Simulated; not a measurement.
# Monolayer InCl: surface electronic structure

Aim: the bands that angle-resolved photoemission would see on monolayer InCl, and the vacuum level.

Calculated with an electronic-structure code; DFT, PBEsol, plane-wave PAW, default files, scalar-relativistic, in the first sound run; inputs show where later runs differ.

## Step 1: The starting structure

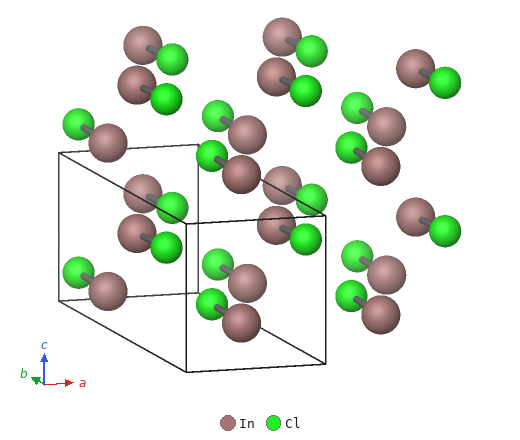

Start, viewed slightly off an axis; indium brown, chlorine green. 2×1×2 cells are drawn. This picture shows the conventional cell, with its axes. Some periodic images of atoms are drawn too.

## Step 2: The crystal that the slab is cut from

The crystal itself, as given and without relaxation, is the reference for what the surface changes.

input.yaml

```yaml
crystal:
  lattice:
    - [2.205718, -6.219938, 0.0]
    - [2.205718, 6.219938, 0.0]
    - [0.0, 0.0, 4.544146]
  atoms:
    - { symbol: In, position: [0.613621, 0.386379, 0.750097] }
    - { symbol: In, position: [0.386379, 0.613621, 0.250097] }
    - { symbol: Cl, position: [0.844461, 0.155539, 0.765903] }
    - { symbol: Cl, position: [0.155539, 0.844461, 0.265903] }
kpoints:
  mp_grid: { grid: [6, 6, 6] }
scf:
  occupations: { method: fermi_dirac, width: 0.02 }
  n_extra_bands: 4
hamiltonian:
  xc: pbesol
  pseudopotentials: { kind: paw }
output:
  forces: true
  stress: true
```

Command:

```console
> dft run input.yaml --threads 2 --pin off --max-ram 4096MiB --backend cpu --events-out ev --progress --plain --runs-dir out
```

Numbers of over 12 decimals in the logs are rounded to 6 here.

The program printed:

```text
scf.n_extra_bands = 4 over 20 filled bands (N_el = 40.0): the run solves 24 bands
Engine: dft, aarch64-unknown-linux-gnu
Pseudopotentials: kind: paw
Pseudopotential: In, paw, valence charge 13, recommended cutoff 420 eV (normal), In.paw
Pseudopotential: Cl, paw, valence charge 7, recommended cutoff 420 eV (normal), Cl.paw
Functional definition: PBEsol
  exchange = pbesol_x
  correlation = pbesol_c
Crystal: 4 atoms, lattice volume = 124.686 Å³
Basis set: ecut = 420 eV, 2445 PW (Γ), exchange–correlation on 90×90×64 points (8 copies of the dense FFT grid, shifted against one another)
Bands: 24, of which v1, the nominal top of the filled ones, is band 20 counted from 1 (19 counted from 0)
Symmetry: 4 space group operations
Space group: Cmc21 (ITA 36), of the structure as read, at distance tolerance 5.0e-5 Å
k-points: 52 of 216 (time reversal used)
Non-local potential: In, projectors of the file, l = 0: 2, l = 1: 2, l = 2: 2, l = 3: 2
Non-local potential: Cl, projectors of the file, l = 0: 2, l = 1: 2, l = 2: 2
PAW form: soft (Blöchl's): semilocal exchange-correlation on the pseudo side does not see the compensation charge
PAW frozen core: In, regenerated for the run's functional, and the local potential with it (the file was generated under x = pbe(κ = 0.804, μ = 0.219515), c = pbe(β = 0.066725))
PAW frozen core: Cl, regenerated for the run's functional, and the local potential with it (the file was generated under x = pbe(κ = 0.804, μ = 0.219515), c = pbe(β = 0.066725))
PAW one-centre angular grid: In, 590 points (default); XC on 64 Gauss nodes
PAW one-centre angular grid: Cl, 110 points (default); XC on 64 Gauss nodes
Initial density: superposition of atomic densities (neutral atoms: chi_scale 0, normalization atom), corrected by the library's trained network
Initial wavefunctions: pseudopotential atomic-orbital guess
Functional: x = pbesol(κ = 0.804, μ = 0.123457), c = pbesol(β = 0.046)
SCF iter   1: F=—  HF=-13175.428822 eV  |F-HF|=—  |Δ(HF+E_count)|=         —  Δρ=4.18e-3  dr2=3.45e-2  ethr=1.77e-3  ⟨swp⟩=6.9  Hψ=5559  notcnv=0
preconditioner: auto → Resta (q_TF=auto, 2.257 Å⁻¹)  ε∞=3.7  [insulator: Δε(μ)=1.348 eV  Ē_g=12.734 eV  σ=0.020 eV  W_gap=1.00  n_scr=26 (ndim 8)  ℏωp=21.0 eV  f_vac=0.028  D(μ)=0.00/eV (n_scr^D=0)  ε∞_Penn≈3.7]
SCF iter   2: F=—  HF=-13175.415522 eV  |F-HF|=—  |Δ(HF+E_count)|=   1.33e-2  Δρ=1.40e-3  dr2=3.42e-3  ethr=8.63e-5  ⟨swp⟩=2.1  Hψ=2237  notcnv=0
SCF iter   3: F=—  HF=-13175.414789 eV  |F-HF|=—  |Δ(HF+E_count)|=   7.32e-4  Δρ=4.52e-4  dr2=2.15e-4  ethr=8.55e-6  ⟨swp⟩=3.0  Hψ=2482  notcnv=0
SCF iter   4: F=—  HF=-13175.414841 eV  |F-HF|=—  |Δ(HF+E_count)|=   5.20e-5  Δρ=1.44e-4  dr2=3.74e-5  ethr=5.36e-7  ⟨swp⟩=2.5  Hψ=2158  notcnv=0
SCF iter   5: F=—  HF=-13175.414858 eV  |F-HF|=—  |Δ(HF+E_count)|=   1.67e-5  Δρ=3.15e-5  dr2=1.95e-6  ethr=9.34e-8  ⟨swp⟩=2.0  Hψ=1681  notcnv=0
SCF iter   6: F=—  HF=-13175.414861 eV  |F-HF|=—  |Δ(HF+E_count)|=   2.77e-6  Δρ=9.50e-6  dr2=1.23e-7  ethr=4.86e-9  ⟨swp⟩=2.0  Hψ=2288  notcnv=0
SCF iter   7: F=-13175.414861 eV  HF=-13175.414861 eV  |F-HF|=1.55e-9  |Δ(HF+E_count)|=   1.13e-7  Δρ=2.38e-6  dr2=1.02e-8  ethr=2.50e-10  ⟨swp⟩=4.1  Hψ=4377  notcnv=0
SCF 1 converged in 7 iterations: F = -13175.414861 eV  dr2 = 1.02e-8
  greatest PAW one-centre occupation: 0.985 electrons in one spin orbital (limit 2), on the In atom at site 0 (counted from 0), in its partial waves of l = 2
SCF converged after 7 iterations
Free energy (F): -13175.414861 eV
Harris-Foulkes:  -13175.414861 eV  (|F-HF|=1.55e-9)
Internal energy: -13175.414861 eV  (E = F + TS)
E sigma→0 (E₀):  -13175.414861 eV
Fermi energy:    5.001711 eV
--- Per-component energies (eV) ---
  E_band       = -205.128789
  E_kinetic    = 796.276179
  E_local      = -3137.119232  (includes V_loc(G=0)·N_el)
  E_nonlocal   = 792.435756
  E_hartree    = 1182.855884
  E_xc         = -638.297888
  E_vxc        = -440.519278  (∫ρ·V_xc dr)
  E_paw        = -9440.371337  (= ΣΔE_a)
  E_vpaw       = -581.915853  (= ΣTr[D̂ρ^β])
  E_aug_tail   = 0.000237  (compensation charges beyond the density's cutoff)
  E_ewald      = -2731.823129
  E_core_change = 0.628669  (= ΣΔE_core)
  E_smearing   = -0.000000  (= −TS)
  E_closure    = 0.000000  (closes the sum)
  Σ components = -13175.414861   (vs F -13175.414861, Δ=0.00e0)
--- Forces (eV/Å), atoms counted from 1 ---
  atom   1  In     0.00000000    -0.11790027    -0.00440174
  atom   2  In     0.00000000     0.11790027    -0.00440174
  atom   3  Cl     0.00000000     0.06438546     0.00439631
  atom   4  Cl     0.00000000    -0.06438546     0.00439631
  max |Σ_I F_I| component: 1.09e-5 eV/Å
--- Stress (GPa, compression-positive) ---
       -1.966369       0.000000       0.000000
        0.000000      -2.040990       0.000000
        0.000000       0.000000      -2.170475
  P = ⅓ Tr σ = -2.0593 GPa (-20.593 kbar)
```

Elapsed: 5.5 s, on 2 threads of Arm Neoverse V2, shared host; peak memory 0.41 GiB.

Numbers from this step:

| Quantity | Value |
| --- | --- |
| free energy | -13175.4149 eV |
| Fermi energy | 5.002 eV |
| gap by band count | 1.386 eV |
| symmetry operations | 4 |
| pressure | -2.059 GPa |

The largest force, 0.12 eV/Å, shows that the atoms would still move at this level, mesh and basis. At -2.1 GPa the cell is away from the equilibrium volume of this level: left free, it would shrink.

## Step 3: Relaxation

System of this step: InCl. The cell holds 4 atoms: 2 In and 2 Cl. Its edges and angles: a = 4.544 Å, b = 4.411 Å, c = 18.393 Å, α = 90.0°, β = 90.0°, γ = 90.0°. It derives from InCl. How the cell was made: sheets cut from a layered crystal; 1 sheet. Regions: L1, 1 atom (1 In); L2, 1 atom (1 Cl); L3, 1 atom (1 Cl); rest, 1 atom (1 In). Vacuum lies along c.

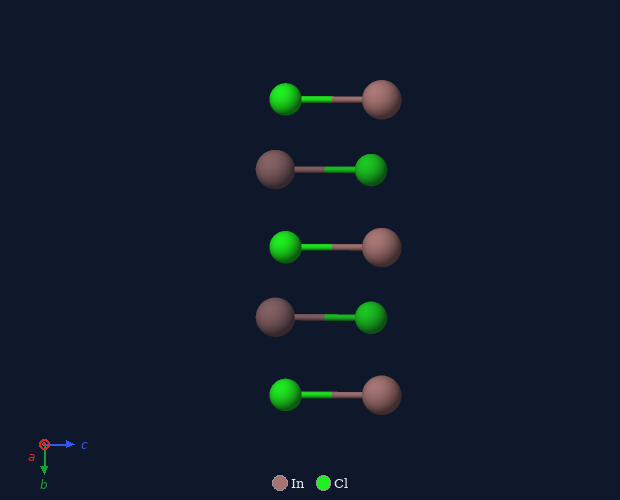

The cell of this step (indium brown, chlorine green). 1×2×1 cells are drawn. Some periodic images of atoms are drawn too.

The cut or typed positions aren't at rest, and spectra shift with geometry, so the relaxation comes first. A dispersion term is on.

input.yaml

```yaml
crystal:
  lattice:
    - [4.544146, 0.0, 0.0]
    - [0.0, 4.411436, 0.0]
    - [0.0, 0.0, 18.393075698]
  atoms:
    - { symbol: In, position: [0.750097, 0.0, 0.592237855] }
    - { symbol: Cl, position: [0.265903, 0.5, 0.563887256] }
    - { symbol: Cl, position: [0.765903, 0.0, 0.436112744] }
    - { symbol: In, position: [0.250097, 0.5, 0.407762145] }
kpoints:
  mp_grid: { grid: [6, 6, 1] }
scf:
  occupations: { method: fermi_dirac, width: 0.02 }
  n_extra_bands: 8
hamiltonian:
  xc: pbesol
  pseudopotentials: { kind: paw }
  dispersion: d3bj
output:
  forces: true
  write_potential: true
  volumetric_format: []
relax:
  f_tol: 0.03
  max_steps: 45
  cell: { fix: [c, alpha, beta] }
```

The program printed:

```text
[...]
Crystal: 4 atoms, lattice volume = 368.711 Å³
Basis set: ecut = 420 eV, 7249 PW (Γ), exchange–correlation on 64×60×250 points (8 copies of the dense FFT grid, shifted against one another)
Bands: 28, of which v1, the nominal top of the filled ones, is band 20 counted from 1 (19 counted from 0)
Symmetry: 4 space group operations
[...]
k-points: 16 of 36 (time reversal used)
[...]
SCF iter   1: F=—  HF=-13175.757543 eV  |F-HF|=—  |Δ(HF+E_count)|=         —  Δρ=2.34e-3  dr2=3.78e-2  ethr=1.77e-3  ⟨swp⟩=8.2  Hψ=2290  notcnv=0  defer=1
[...]
SCF iter   7: F=-13175.745739 eV  HF=-13175.745739 eV  |F-HF|=7.92e-9  |Δ(HF+E_count)|=   2.67e-7  Δρ=8.83e-7  dr2=3.16e-9  ethr=2.50e-10  ⟨swp⟩=8.9  Hψ=2721  notcnv=0
SCF 1 converged in 7 iterations: F = -13175.745739 eV  dr2 = 3.16e-9
[...]
relax step   1: F+E_penalty+E_count = -13175.74573905 eV  Δ(F+E_penalty+E_count) = +0.000e0 eV  max|allowed force component| = 2.660e-1 eV/Å  Δτ_max = 0.0000 Å  P = -0.701 GPa  Ω = 368.711 Å³  fix = [c, alpha, beta]  reactions: c -0.533 GPa  (7 SCF iters, dr2 threshold 1.00e-7 eV, accepted)
Crystal: 4 atoms, lattice volume = 355.918 Å³
Basis set: ecut = 420 eV, 7001 PW (Γ), exchange–correlation on 64×60×250 points (8 copies of the dense FFT grid, shifted against one another)
[...]
iter 1 solved again at ethr=4.67e-5 eV; its pass at ethr=3.10e-3 eV (dr2=1.87e-2 eV) is discarded
[...]
SCF iter   6: F=-13175.786672 eV  HF=-13175.786672 eV  |F-HF|=1.10e-7  |Δ(HF+E_count)|=   2.14e-6  Δρ=6.57e-6  dr2=1.52e-7  ethr=1.00e-9  ⟨swp⟩=7.9  Hψ=3096  notcnv=0
WARN: dispersion: an atom stands within reach of a switch of its C6 between two reference coordination numbers of its element: through that C6 alone, e_disp changes by 0.025 eV or more while the distances to its neighbours run over a stretch of 0.05 Å that contains this geometry (sites counted from 0 in the run's list of atoms or, in a supercell that it derives, in that cell's: here a list of 4) — site 0 (In): coordination number 2.402 (about 2.10 to 2.70 with every neighbour 0.05 Å farther or nearer), switch near 2.437 between the references 1.938 (weight 0.57) and 2.935 (weight 0.43), e_disp changing by some 0.03 eV; [rest of the remark cut]
SCF 2 converged in 6 iterations: F = -13175.786672 eV  dr2 = 1.52e-7
[...]
relax step   2: F+E_penalty+E_count = -13175.78667198 eV  Δ(F+E_penalty+E_count) = -4.093e-2 eV  max|allowed force component| = 1.610e-1 eV/Å  Δτ_max = 0.0604 Å  P = +0.183 GPa  Ω = 355.918 Å³  energy of the carried Pulay correction = +4.588e-4 eV  fix = [c, alpha, beta]  reactions: c +0.198 GPa  (6 SCF iters, dr2 threshold 4.00e-7 eV, accepted)
Crystal: 4 atoms, lattice volume = 356.366 Å³
Basis set: ecut = 420 eV, 7009 PW (Γ), exchange–correlation on 64×60×250 points (8 copies of the dense FFT grid, shifted against one another)
[...]
SCF iter   5: F=-13175.797233 eV  HF=-13175.797232 eV  |F-HF|=2.09e-7  |Δ(HF+E_count)|=   7.10e-7  Δρ=8.74e-6  dr2=2.20e-7  ethr=1.00e-9  ⟨swp⟩=9.8  Hψ=2969  notcnv=0
[...]
SCF 3 converged in 5 iterations: F = -13175.797233 eV  dr2 = 2.20e-7
relax step   3: F+E_penalty+E_count = -13175.79723252 eV  Δ(F+E_penalty+E_count) = -1.056e-2 eV  max|allowed force component| = 3.909e-2 eV/Å  Δτ_max = 0.0399 Å  P = -0.041 GPa  Ω = 356.366 Å³  energy of the carried Pulay correction = +4.423e-4 eV  fix = [c, alpha, beta]  reactions: c +0.018 GPa  (5 SCF iters, dr2 threshold 4.00e-7 eV, accepted)
[...]
relax step   4: F+E_penalty+E_count = -13175.80296006 eV  Δ(F+E_penalty+E_count) = -5.728e-3 eV  max|allowed force component| = 1.974e-2 eV/Å  Δτ_max = 0.0460 Å  P = -0.090 GPa  Ω = 352.695 Å³  energy of the carried Pulay correction = +5.785e-4 eV  fix = [c, alpha, beta]  reactions: c -0.031 GPa  (6 SCF iters, dr2 threshold 9.55e-8 eV, accepted)
[...]
relax step   5: F+E_penalty+E_count = -13175.80477852 eV  Δ(F+E_penalty+E_count) = -1.818e-3 eV  max|allowed force component| = 2.482e-2 eV/Å  Δτ_max = 0.0219 Å  P = +0.055 GPa  Ω = 347.964 Å³  energy of the carried Pulay correction = +7.574e-4 eV  fix = [c, alpha, beta]  reactions: c +0.042 GPa  (6 SCF iters, dr2 threshold 5.01e-8 eV, accepted)
[...]
relax step   6: F+E_penalty+E_count = -13175.80541839 eV  Δ(F+E_penalty+E_count) = -6.399e-4 eV  max|allowed force component| = 1.201e-2 eV/Å  Δτ_max = 0.0059 Å  P = +0.027 GPa  Ω = 348.429 Å³  energy of the carried Pulay correction = +7.396e-4 eV  fix = [c, alpha, beta]  reactions: c +0.019 GPa  (5 SCF iters, dr2 threshold 1.75e-8 eV, accepted)
[...]
relax step   7: F+E_penalty+E_count = -13175.80571610 eV  Δ(F+E_penalty+E_count) = -2.977e-4 eV  max|allowed force component| = 2.723e-3 eV/Å  Δτ_max = 0.0079 Å  P = -0.010 GPa  Ω = 349.158 Å³  energy of the carried Pulay correction = +7.119e-4 eV  fix = [c, alpha, beta]  reactions: c -0.010 GPa  (8 SCF iters, accepted)
Basis set: ecut = 420 eV, 6853 PW (Γ), exchange–correlation on 60×60×250 points (8 copies of the dense FFT grid, shifted against one another)
[...]
SCF iter   5: F=-13175.805047 eV  HF=-13175.805047 eV  |F-HF|=1.82e-11  |Δ(HF+E_count)|=  7.13e-10  Δρ=1.42e-7  dr2=3.74e-11  ethr=1.00e-12  ⟨swp⟩=5.3  Hψ=2429  notcnv=0
[...]
SCF 8 converged in 5 iterations: F = -13175.805047 eV  dr2 = 3.74e-11
relax step   8: F+E_penalty+E_count = -13175.80504651 eV  Δ(F+E_penalty+E_count) = +6.696e-4 eV  max|allowed force component| = 2.623e-3 eV/Å  Δτ_max = 0.0000 Å  P = -0.010 GPa  Ω = 349.158 Å³  fix = [c, alpha, beta]  reactions: c -0.009 GPa  stress off target by 1.51e-2 GPa on what of the cell is left free  SCF on the basis re-selected at this cell (its energy is not comparable with the rows above)  (5 SCF iters)
basis re-selected at this cell: Δ(F+E_penalty+E_count) = +6.696e-4 eV, ΔP = -0.000 GPa vs the last step (what re-selecting the basis moved, of the pressure what is left beyond the Pulay correction that the steps carried, after the strain that the cell walked since its last selection, with what the two solves' SCF thresholds leave and, on support functions, any second-order correction that the steps lacked; it is no measure of the basis error at this ecutwfc). The dense FFT grid was sized anew with the basis: this SCF ran on 30×30×125 points, the steps before it on 32×30×125, so part of this shift can come from that change (see relax.cell in the input reference). [rest of the remark cut]
WARN: The output density's exchange-correlation potential varies sharply where the density is thin. Do not read a vacuum level from v_tot or v_xc, or from such a field of the output density. On a cell that repeats whose density bears no net charge and no dipole along the vacuum's axis use v_es (v_loc + v_h of the components); under efield.dipole_correction with no amplitude use v_es + v_field, which holds any externa [...]
dispersion: the relaxed geometry stands within reach of a switch of an atom's C6, across which e_disp changes (each atom's share, over what another start of this relaxation can change, by strains that relax.cell.fix and crystal.periodic leave, which move a neighbour at the mean distance by 0.05 Å at the most, and each atom moved with its periodic images by 0.025 Å at the most, and none along a coordinate that relax.c [...]
SCF converged after 5 iterations
Free energy (F): -13175.805047 eV
[...]
Internal energy: -13175.805047 eV  (E = F + TS)
E sigma→0 (E₀):  -13175.805047 eV
Fermi energy:    -0.683531 eV
[...]
--- Forces (eV/Å), atoms counted from 1 ---
  atom   1  In    -0.00194804    -0.00000000    -0.00262331
  atom   2  Cl     0.00194805     0.00000000    -0.00053847
  atom   3  Cl     0.00194805     0.00000000     0.00053847
  atom   4  In    -0.00194804    -0.00000000     0.00262331
  max |Σ_I F_I| component: 1.92e-8 eV/Å
--- Stress (GPa, compression-positive) ---
       -0.015113      -0.000000       0.000000
       -0.000000      -0.005411      -0.000000
        0.000000      -0.000000      -0.009382
  P = ⅓ Tr σ = -0.0100 GPa (-0.100 kbar)
--- Band table (eV; the first three rows and the last of 16) ---
  k-point 0: bands = [... 16 lower, -4.4670, -3.9620, -3.9453, -2.3359, 1.1170, 1.8664, 3.3129, 3.7637, ... 4 higher]
  k-point 1: bands = [... 16 lower, -4.4984, -3.9377, -3.2407, -2.3355, 1.3384, 1.8765, 2.7103, 3.0804, ... 4 higher]
  k-point 2: bands = [... 16 lower, -4.2086, -3.9336, -2.4042, -2.2667, 0.9948, 1.5921, 2.0374, 2.6882, ... 4 higher]
  k-point 15: bands = [... 16 lower, -4.5240, -4.5240, -3.0319, -3.0319, 2.2383, 2.2383, 2.6824, 2.6824, ... 4 higher]
--- Relaxed structure (7 steps of the walk, 7 accepted, 1 SCFs on fresh bases) ---
  F+E_penalty+E_count = -13175.80504651 eV   max|allowed force component| = 2.623e-3 eV/Å   (the final SCF, on the basis selected at the relaxed cell)
  cell:  # Å, volume = 349.1578 Å³
    - [4.368385, 0.0, 0.0]
    - [0.0, 4.345567, 0.0]
    - [0.0, 0.0, 18.393075698]
  atoms:
    - { symbol: In, position: [0.758492, 0.0, 0.594431] }
    - { symbol: Cl, position: [0.257508, 0.500000, 0.558670] }
    - { symbol: Cl, position: [0.757508, 0.0, 0.441330] }
    - { symbol: In, position: [0.258492, 0.500000, 0.405569] }
```

Run time: 36 s. Hardware: 2 threads; peak memory 0.55 GiB.

Step by step:

```tsv
step	energy less that of the first step (eV)	largest force component (eV/Å)	pressure (GPa)	volume (Å³)
1	0.0000	0.2660	-0.70	368.71
2	-0.0409	0.1610	0.18	355.92
3	-0.0515	0.0391	-0.04	356.37
4	-0.0572	0.0197	-0.09	352.70
5	-0.0590	0.0248	0.06	347.96
6	-0.0597	0.0120	0.03	348.43
7	-0.0600	0.0027	-0.01	349.16
8*	-0.0593	0.0026	-0.01	349.16
```

Relaxation steps marked * repeat the geometry before them on a plane-wave basis chosen anew for their cell, so energy and pressure can jump there.

The run keeps the 4 symmetry operations that it works with, so distortions that break them were not tested.

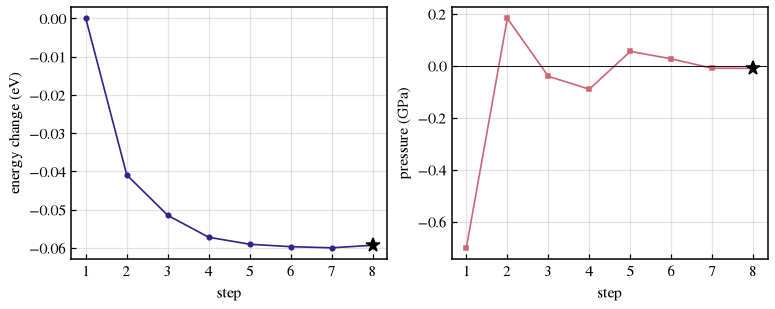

Energy and pressure along the relaxation. Stars mark steps on a basis chosen anew.

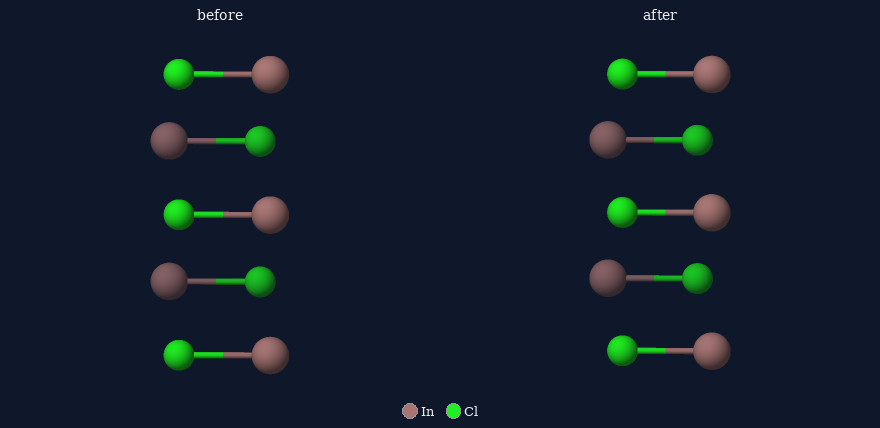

The structure before and after the relaxation, drawn at the same scale.

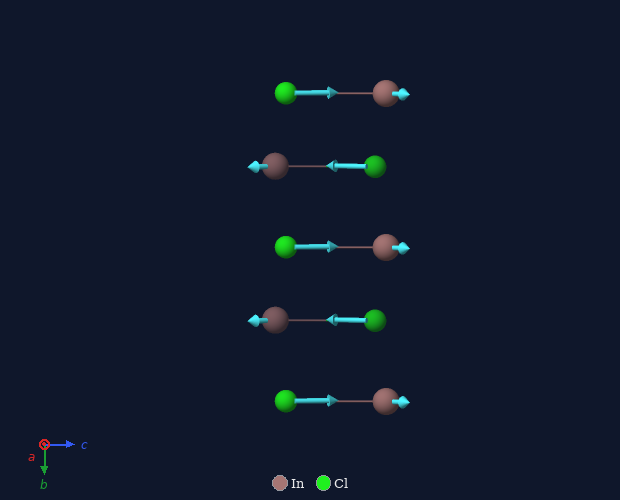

Displacements in the relaxation, exaggerated, measured against the changing cell; the longest in the cell stands for 0.10 Å. 1×2×1 cells are drawn. Some periodic images of atoms are drawn too.

```tsv
cell as run	before	after	change
a (Å)	4.544	4.368	-3.9 %
b (Å)	4.411	4.346	-1.5 %
```

The atoms that moved most (Å, along periodic axes as changes of fractional coordinates times the final cell, across vacuum about the mean position):

```tsv
atom	dx	dy	dz	length
Cl2	-0.037	0.000	-0.096	0.103
Cl3	-0.037	0.000	0.096	0.103
In1	0.037	0.000	0.040	0.055
In4	0.037	0.000	-0.040	0.055
```

Final coordinates:

```xyz
4
Lattice="4.3684 0.0000 0.0000 0.0000 4.3456 0.0000 0.0000 0.0000 18.3931" Properties=species:S:1:pos:R:3
In    3.3134    0.0000   10.9334
Cl    1.1249    2.1728   10.2757
Cl    3.3091    0.0000    8.1174
In    1.1292    2.1728    7.4597
```

This step gave:

- free energy: -13175.8050 eV
- Fermi energy: -0.6835 eV
- pressure: -0.009969 GPa
- gap on the k-mesh: 2.804 eV
- ionisation potential, upper face: 5.306 eV
- upper vacuum level less the lowest empty level (Kohn–Sham affinity): 2.502 eV
- ionisation potential, lower face: 5.306 eV

The relaxation ends with a largest force component of 0.0026 eV/Å.

[end of part 1 of 3]

[Logs are printed without paths, hosts, clocks, repeated set-up lines and the standing remarks that a program may print on its own settings, such as how far it seeks lower states.]

[Hosts, paths, dates, database ids (printed as entryN), source tags and the programs' standing remarks are cut or masked in the printed files.]

[Maps of the electrostatic potential energy from the program leave out the sawtooth potential of an applied field or a dipole correction, so their vacuum need not be flat; work functions include it.]
